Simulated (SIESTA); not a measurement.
## Energy of Cd along an even scaling of the cell

System: Cd (P6₃/mmc, 4 atoms in the cell).
Method: Kohn-Sham DFT of a periodic cell, PBEsol, PseudoDojo 0.4 standard, converted to PSML, no spin polarisation (SIESTA 5.4.2).

The 7 runs differ only in the geometry, by an even scaling of the cell at fixed fractional positions. The structure derives from a Materials Project entry.

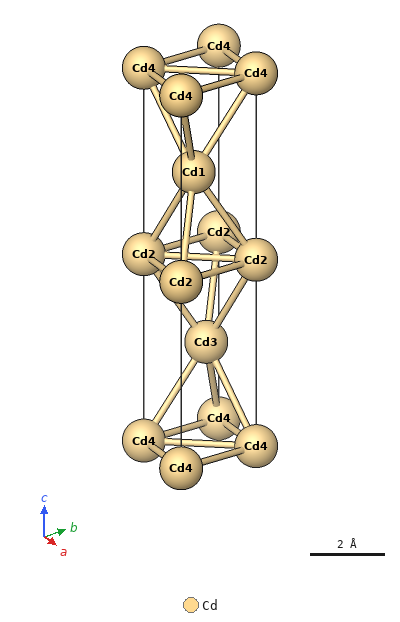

Figure 1. The structure of run 4 (ball-and-stick view of the cell of the calculation, seen slightly off an axis; atoms are numbered from 1 in the order of the input). An atom can appear more than once, as a periodic image.

### Input of run 4
```
SystemName                      Cd
SystemLabel                     Cd
NumberOfSpecies                 1
NumberOfAtoms                   4
%block ChemicalSpeciesLabel
  1  48 Cd
%endblock ChemicalSpeciesLabel

LatticeConstant                 1.0 Ang
%block LatticeVectors
     3.0930676374     0.0000000000     0.0000000000
    -1.5465338187     2.6786751496     0.0000000000
     0.0000000000     0.0000000000    10.4307369600
%endblock LatticeVectors
AtomicCoordinatesFormat         Fractional
%block AtomicCoordinatesAndAtomicSpecies
     0.6666666667     0.3333333333     0.7500000000  1  Cd
     0.0000000000     0.0000000000     0.5000000000  1  Cd
     0.3333333333     0.6666666667     0.2500000000  1  Cd
     0.0000000000     0.0000000000     0.0000000000  1  Cd
%endblock AtomicCoordinatesAndAtomicSpecies

%block kgrid.MonkhorstPack
   10   0   0  0.0
    0  10   0  0.0
    0   0   3  0.0
%endblock kgrid.MonkhorstPack
XC.Functional                   GGA
XC.Authors                      PBEsol
PAO.BasisSize                   DZP
PAO.EnergyShift                 0.003 Ry
Mesh.Cutoff                     800 Ry
OccupationFunction              FD
ElectronicTemperature           0.05 eV
MaxSCFIterations                120
SCF.MustConverge                false
SCF.Mixer.Method                Pulay
SCF.Mixer.Weight                0.25
SCF.Mixer.History               8
SCF.DM.Tolerance                5.0e-05
SCF.H.Tolerance                 1.0e-03 eV
WriteForces                     true
Charge.Mulliken                 end
Charge.Hirshfeld                end
Charge.Voronoi                  end
SaveRho                         true
SaveElectrostaticPotential      true
%block PAO.Basis
  Cd 5
  n=4 0 2
    2.625 0.000
  n=5 0 2
    7.504 0.000
  n=4 1 2
    2.973 0.000
  n=5 1 1
    7.504
  n=4 2 2
    4.584 0.000
%endblock PAO.Basis
```

Command:
```bash
siesta Cd.fdf > Cd.out 2>&1
```

Run 6 has the same physical settings and fractional positions; its lattice vectors (Å) are:
```
   3.133771    0.000000    0.000000
  -1.566885    2.713925    0.000000
   0.000000    0.000000   10.567999
```

### Results, with one run withheld

```tsv
run	volume per atom (Å³)	free energy per atom, from the lowest run given (meV)	pressure (GPa)
1	20.309	2.32	1.58
2	20.741	0.00	0.14
3	21.173	1.31	−1.02
4	21.606	5.41	−2.01
5	22.038	12.22	−3.05
6	22.470	?	?
7	22.902	33.06	−4.55
```

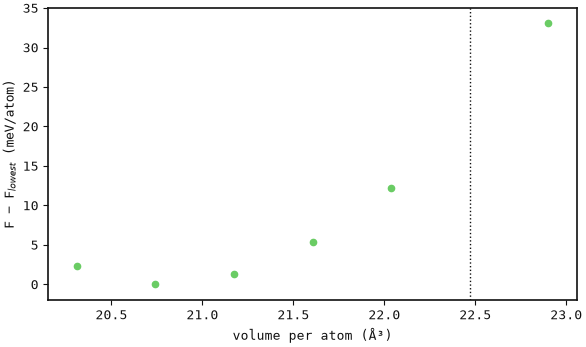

Figure 2. Free energy per atom of the runs given; the dotted line marks run 6.

Estimate the energy of run 6 from the others.

A cubic polynomial in V^(−2/3) (the Birch–Murnaghan form), fitted to the 6 runs given, misses them by at most 0.09 meV per atom. With x = V^(−2/3) − 0.12960 Å⁻², it reads F = 3.3939 − 2559.1 x + 4.8974e+05 x² + 2.3102e+05 x³ (meV per atom). At run 6 it gives 21.56 meV per atom, and the run itself gives 21.64. The slope of the fit gives a pressure −dF/dV of −3.87 GPa there, and the run prints −3.89 GPa. The fit has its minimum at 20.802 Å³ per atom, where V d²F/dV² gives 58.8 GPa. Cell shape and fractional positions are held, so this is the stiffness under even scaling; the relaxed bulk modulus wasn't computed.

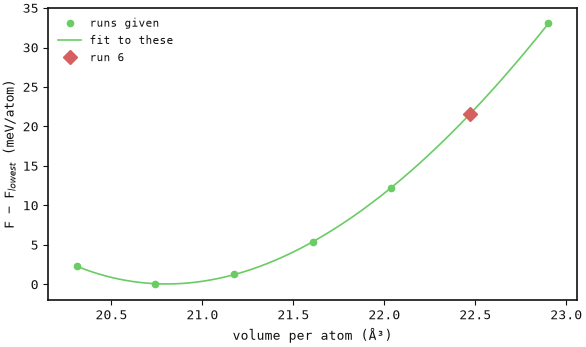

Figure 3. The fit and the withheld run.

### Some lines of the output (run 6)
```
[...]
outcell: Cell volume (Ang**3)        :     89.8789
stepf: Fermi-Dirac step function
siesta: Etot    =    -19066.017363
siesta: FreeEng =    -19066.032617
        iscf     Eharris(eV)        E_KS(eV)     FreeEng(eV)     dDmax    Ef(eV) dHmax(eV)
siesta: E_KS(eV) =           -19068.7456
siesta: E_KS - E_eggbox =    -19068.7456
siesta: Etot    =    -19068.745602
siesta: FreeEng =    -19068.759415
siesta:         Fermi =      -2.501660
siesta: Cell volume =         89.878910 Ang**3
    Orbital volume contribution        =           3.561981 eV
```

Notes: Points of doubt noted for this run: mulliken charges of long orbitals. With a small basis of atomic orbitals these values can differ much from converged plane-wave results.

Cost: 7 timed runs behind this (PBEsol single point; inputs of 4 atoms) took 38 to 45 s of wall time each (median 43 s), on one thread of Arm Neoverse V2. Launch command of the longest: `siesta < Cd.fdf > Cd.out 2>&1`. The hosts were shared, so the times are rough.
